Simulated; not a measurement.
# V_N (−1) in a 54-atom cell of AlN (F-43m), part 2 of 2

Wanted: the geometry of V_N at charge −1 in AlN (F-43m), and the states that it brings. We take a cell of 54 host atoms with 1 N taken out.

Plane-wave PAW DFT, r2SCAN; relaxation and single points of a defect supercell at fixed charge in a uniform background.

So far: Starting point; Relaxing the atoms, r2SCAN.

### Step 2. Relaxing the atoms, r2SCAN (continued)

Level of this step: plane-wave PAW DFT, r2SCAN; relaxation of all atoms of a defect supercell at fixed charge in a uniform background; PAW set soft_1.

Step by step:

| step | energy less that of the first step (eV) | largest force component (eV/Å) |
| --- | --- | --- |
| 1 | 0.0000 | 1.9346 |
| 2 | -0.9985 | 0.9868 |
| 3 | -1.4727 | 0.3473 |
| 4 | -1.4437 | 0.8093 |
| 5 | -1.5893 | 0.3651 |
| 6 | -1.7010 | 0.1280 |
| 7 | -1.7132 | 0.0779 |
| 8 | -1.7151 | 0.0459 |
| 9 | -1.7157 | 0.0150 |
| 10 | -1.7157 | 0.0150 |

Relaxation step 4 was tried and not accepted.

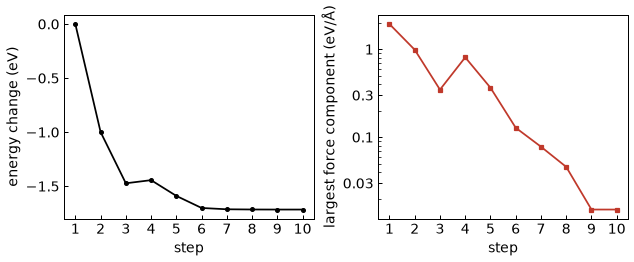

Energy and largest force along the relaxation.

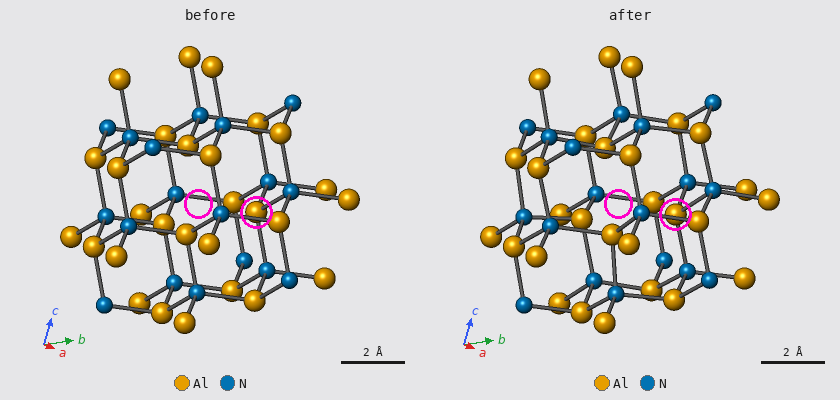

Before and after: the atoms that start within 5 Å of the centre. Al32, which moves most, is ringed if it is among them. A ring with no atom in it marks the empty centre.

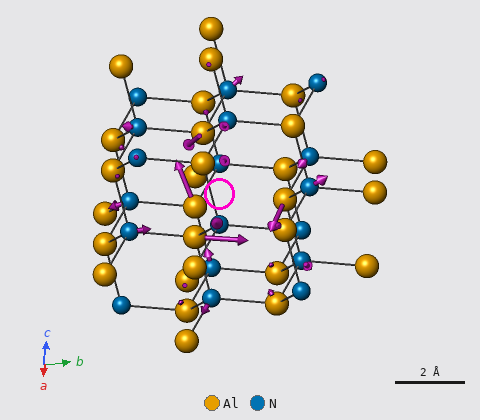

Displacements in the relaxation from the typed sites near the centre, exaggerated, the mean shift taken out; the longest in the cell stands for 0.19 Å. A ring marks the centre wherever it is empty.

The atoms that moved most (Å, from the sites as typed, ahead of the random displacement, the mean shift of all atoms taken out):

| atom | dx | dy | dz | length |
| --- | --- | --- | --- | --- |
| Al32 | -0.085 | 0.117 | 0.124 | 0.190 |
| Al44 | 0.118 | -0.085 | 0.123 | 0.190 |
| Al28 | -0.114 | -0.113 | -0.092 | 0.185 |
| Al27 | 0.078 | 0.078 | -0.137 | 0.176 |
| N45 | 0.014 | 0.071 | 0.034 | 0.080 |
| N33 | 0.071 | 0.014 | 0.034 | 0.080 |
| N22 | -0.062 | 0.012 | -0.032 | 0.071 |
| N10 | 0.012 | -0.062 | -0.032 | 0.070 |

The largest force component ends at 0.0150 eV/Å, within the tolerance of 0.02 eV/Å. The energy fell by 1.72 eV, counted from the randomly displaced start.

The atoms nearest to the centre after the run:

| atom | distance (Å) |
| --- | --- |
| Al28 | 1.849 |
| Al44 | 1.885 |
| Al32 | 1.888 |
| Al27 | 1.914 |
| N39 | 3.077 |
| N29 | 3.079 |
| N16 | 3.081 |
| N26 | 3.083 |

### Step 3. Single point on the relaxed structure

Defect states can disperse in a cell of this size, so the energy is taken again at a 2×2×2 shifted mesh, on the relaxed structure. This run also reports how far each state near the gap is spread.

The sampling is now a 2×2×2 shifted mesh.

qm1.point/input.yaml

```yaml
crystal:
  checkpoint: "../qm1.relax.run"
  host: checkpoint
total_charge: -1
basis:
  ecutwfc: 500
  xc_grid: 2
hamiltonian:
  xc: r2scan
  pseudopotentials: { kind: paw, paw: { folder: soft_1 } }
kpoints:
  mp_grid: { grid: [2, 2, 2], shift: [0.5, 0.5, 0.5] }
scf:
  occupations: { method: fermi_dirac, width: 0.01 }
  max_iter: 80
output:
  forces: true
  eigenvalues: true
  charged_corrections:
    epsilon: 4.64
    static_epsilon: 8.51
    defect_position: [0.416667, 0.416667, 0.416667]
  eigenstates: { localisation: true }
  populations: true
  band_densities: [{ bands: [v1, v1] }, { bands: [c1, c1] }]
  write_density: true
  write_potential: true
  volumetric_format: npy
checkpoint:
  read: "../qm1.relax.run"
  write: "../qm1.point.run"
  compress: false
  write_wavefunctions: false
  write_every: 100000
```

Started as:

```sh
dft run input.yaml --threads 4 --pin off --max-ram 7536MiB --backend cpu --events-out ev --progress --plain --runs-dir out
```

Numbers of over 12 decimals in the logs are rounded to 6 here.

Log:

```text
[...]
crystal.checkpoint: the structure is that of <dir>, a `relax` run, at its step 10: its result, under r2scan at a charge of -1 e; 53 atoms read, 0 with a starting moment; crystal.structure_sha256 for this input is
[...]
Crystal: 53 atoms, lattice volume = 588.824 Å³
Basis set: ecut = 500 eV, 15065 PW (Γ), exchange–correlation on 144×144×144 points (8 copies of the dense FFT grid, shifted against one another)
Bands: 159, of which v1, the nominal top of the filled ones, is band 106 counted from 1 (105 counted from 0)
Symmetry: 1 space group operations
[...]
k-points: 4 of 8 (time reversal used)
[...]
SCF iter   7: F=-24665.887789 eV  HF=-24665.887789 eV  |F-HF|=4.77e-8  |Δ(HF+E_count)|=   2.07e-7  Δρ=3.66e-6  dr2=8.48e-8  dr2_τ=1.03e-8  ethr=4.72e-11  ⟨swp⟩=15.0  Hψ=4398  notcnv=0
SCF 1 converged in 7 iterations: F = -24665.887789 eV  dr2 = 8.48e-8
[...]
SCF converged after 7 iterations
Free energy (F): -24665.887789 eV
[...]
Internal energy: -24665.887789 eV  (E = F + TS)
E sigma→0 (E₀):  -24665.887789 eV
Fermi energy:    9.928954 eV
[...]
--- Forces (eV/Å), atoms counted from 1 ---
  atom   1  Al     0.05341781     0.05085754     0.03097016
  atom   2  N     -0.01498847    -0.00996384    -0.03737782
  [... 9 atoms left out ...]
  atom  12  N     -0.14705654     0.02883604    -0.23651387
  [... 3 atoms left out ...]
  atom  16  N     -0.04379235    -0.03877002     0.04311472
  [... 7 atoms left out ...]
  atom  24  N      0.02969494    -0.15109638    -0.23604944
  [... 1 atom left out ...]
  atom  26  N      0.00974152     0.00983887    -0.07870285
  atom  27  Al     0.11041039     0.10932868     0.14514925
  atom  28  Al     0.02372851     0.01571942    -0.07404425
  atom  29  N     -0.03963277    -0.03876449     0.02520720
  [... 2 atoms left out ...]
  atom  32  Al    -0.13245990    -0.10598464    -0.08037653
  [... 6 atoms left out ...]
  atom  39  N     -0.04387788    -0.03673847     0.03944457
  [... 4 atoms left out ...]
  atom  44  Al    -0.11544722    -0.14114820    -0.07312143
  [... 9 atoms left out ...]
  max |Σ_I F_I| component: 4.92e-3 eV/Å
--- Charged-cell corrections in eV (Makov–Payne, q = -1.000 e, ε = 4.640 of the electrons, 8.510 with the ions) ---
[...]
E_corr1          = +0.534706  (monopole, q²α_M/2εL)
  F Makov-Payne    = n/a  (the rows are of the electrons' constant alone; dft place-levels tells what screens the charge)
[...]
--- Band table (eV) ---
[...]
[... further k-points left out ...]
--- Löwdin populations: 53 sites ---
  site symbol       q [e]
     0     Al      1.9154
     1      N      6.0396
  [... 9 atoms left out ...]
    11      N      6.0421
  [... 3 atoms left out ...]
    15      N      6.0040
  [... 7 atoms left out ...]
    23      N      6.0423
  [... 1 atom left out ...]
    25      N      6.0066
    26     Al      2.2532
    27     Al      2.2673
    28      N      6.0056
  [... 2 atoms left out ...]
    31     Al      2.2638
  [... 6 atoms left out ...]
    38      N      6.0040
  [... 4 atoms left out ...]
    43     Al      2.2639
  [... 9 atoms left out ...]
  spilling = 0.008302 (of n_electrons = 212.000000)
--- Band densities, each state counted as filled ---
  window                                       electrons  max residual (eV)  cut levels
  bands: [v1, v1]                               2.000000             1.0e-9           0
  bands: [c1, c1]                               2.000000             3.3e-4           0
```

The job ended after 45 s (4 threads of Arm Neoverse V1, shared host; peak memory 2.5 GiB).

The column dr2 measures how far the density is from self-consistency, as an energy; F and HF (Harris–Foulkes) agree once it is small.

Under r2SCAN at a 2×2×2 shifted mesh the largest force component on this structure is 0.24 eV/Å, so it isn't at rest in these settings.

States next to the filling edge at the first k-point, on the run's own zero (eigenstates.tsv). The participation number counts the atoms that a state is spread over, of 53; bands count from 0.

| spin | band | energy (eV) | occupation | participation | largest share on | share |
| --- | --- | --- | --- | --- | --- | --- |
| both | 100 | 5.829 | 2.00 | 25.3 | N31 | 0.07 |
| both | 101 | 5.869 | 2.00 | 22.0 | N26 | 0.09 |
| both | 102 | 6.005 | 2.00 | 27.6 | N35 | 0.07 |
| both | 103 | 6.019 | 2.00 | 28.2 | N53 | 0.07 |
| both | 104 | 6.327 | 2.00 | 13.2 | Al28 | 0.13 |
| both | 105 | 9.669 | 2.00 | 13.5 | Al27 | 0.14 |
| both | 106 | 10.781 | 0.00 | 30.6 | Al28 | 0.08 |
| both | 107 | 10.877 | 0.00 | 21.5 | Al28 | 0.12 |
| both | 108 | 11.103 | 0.00 | 49.9 | Al52 | 0.03 |
| both | 109 | 11.132 | 0.00 | 28.7 | Al32 | 0.08 |
| both | 110 | 11.305 | 0.00 | 31.5 | Al32 | 0.08 |

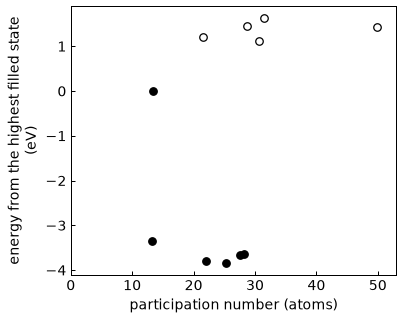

States next to the filling edge at the first k-point: energy against spread. Filled marks are occupied, open marks empty.

Under r2SCAN at the first k-point of a 2×2×2 shifted mesh, the highest filled state is spread over 13 of 53 atoms, and the lowest empty one, 1.11 eV above it, is spread over 31 of 53 atoms.

Löwdin populations of the atoms near the centre, and their excess over far atoms of the same element, which can also hold differences between inequivalent host sites (the log counts sites from 0):

| atom | distance from the centre (Å) | electrons | excess |
| --- | --- | --- | --- |
| Al28 | 1.85 | 2.267 | 0.346 |
| Al44 | 1.89 | 2.264 | 0.342 |
| Al32 | 1.89 | 2.264 | 0.342 |
| Al27 | 1.91 | 2.253 | 0.332 |
| N39 | 3.08 | 6.004 | -0.034 |
| N29 | 3.08 | 6.006 | -0.033 |
| N16 | 3.08 | 6.004 | -0.034 |
| N26 | 3.08 | 6.007 | -0.032 |

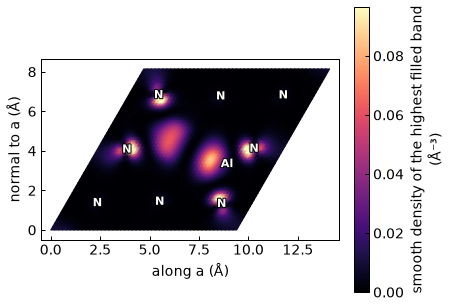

Smooth density of the highest filled band in the ac plane at fractional y = 0.417, through the centre, with atoms of N and Al within 0.45 Å of it.

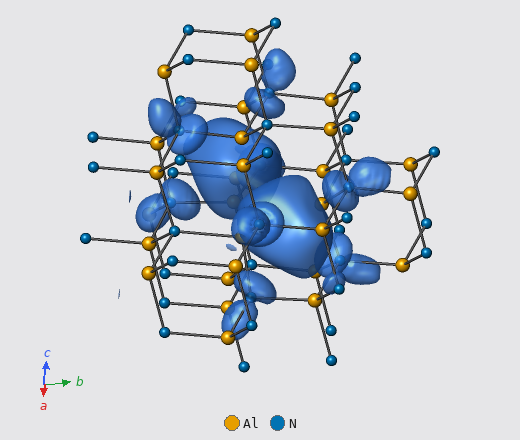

Surface of smooth density of the highest filled band = 0.011 Å⁻³, which holds about 70 % of the integral of its size. Atoms within 5.5 Å of the centre are drawn.

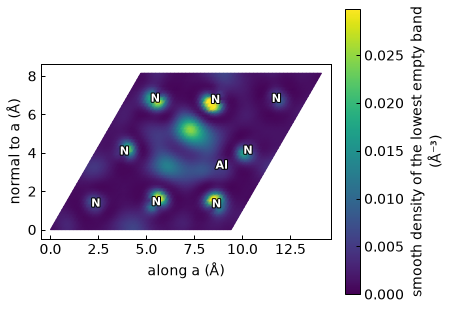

Smooth density of the lowest empty band in the ac plane at fractional y = 0.417, through the centre, with atoms of N and Al within 0.45 Å of it.

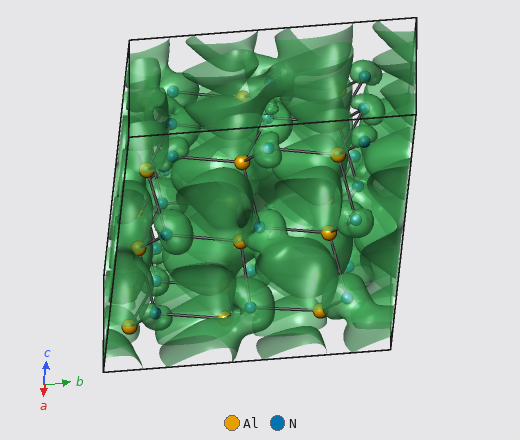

Surface of smooth density of the lowest empty band = 0.0035 Å⁻³, which holds about 70 % of the integral of its size.

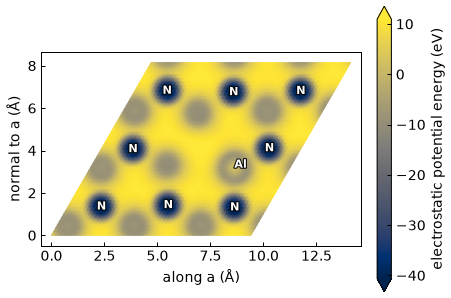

Electrostatic potential energy in the ac plane at fractional y = 0.417, through the centre, with atoms of N and Al within 0.45 Å of it. With pseudopotentials it is smooth inside the atoms' cores, unlike the true potential.

From the caveats of place-levels on the r2SCAN run of this state at a 2×2×2 shifted mesh, each cut to its opening words:

- charge −1: the host's ions (past the first shell or, of a walk that freed a part, those that it held) aren't shown at rest: they stand up to 0.079 Å off their sites, 0.88 [...]

### Step 4. Outcome

* charge: −1
* total moment: none, the run has no spin polarisation
* energy gained in the first finished relaxation of this state as set up: 1.72 eV, from the randomly displaced start
* largest displacement from the ideal sites: 0.19 Å
* atoms nearest to the centre: Al 1.85, Al 1.89, Al 1.89, Al 1.91, N 3.08, N 3.08, N 3.08, N 3.08 Å
* highest filled state at the first k-point: spread over 13 of 53 atoms
* lowest empty state at the first k-point: 1.11 eV above it, spread over 31 of 53 atoms

In words: At charge −1 the cell relaxes by 1.72 eV from its start (a figure that depends in part on that start) in its first finished relaxation; after the last one (r2SCAN) atoms stand up to 0.19 Å from the ideal sites; at the first k-point the highest filled state is spread over 13 of 53 atoms and the lowest empty one lies 1.11 eV above it. place-levels (r2SCAN) holds charge −1 at 0 μB, and puts (0/−1) at 4.24 eV above the valence top, with a gap of 3.88 eV. The energy fell by 1.716 eV from the randomly displaced start; against the sites as typed, Al32 ends farthest off, by 0.19 Å, once the mean shift is taken out. Against a neutral run at the same places, place-levels reads the difference in charge as narrow (1.33 Å where it is widest against the cell, wide from 1.33 Å); the carrier so read can be that of either run. What this leaves open: r2SCAN makes the gap too small and tends to spread out bound carriers; force components of up to 0.24 eV/Å remain in a run at the final settings.

[Logs are printed without paths, hosts, clocks, repeated set-up lines and the standing remarks that a program may print on its own settings, such as how far it seeks lower states.]

[Hosts, paths, dates, database ids (printed as entryN), source tags and the programs' standing remarks are cut or masked in the printed files.]

[A defect's name tells the site on which it was built; relaxed atoms can leave that site.]

[For some hosts the program warned that the k-mesh of the response run may be too coarse for force constants and the static dielectric constant; such warnings are not shown here.]
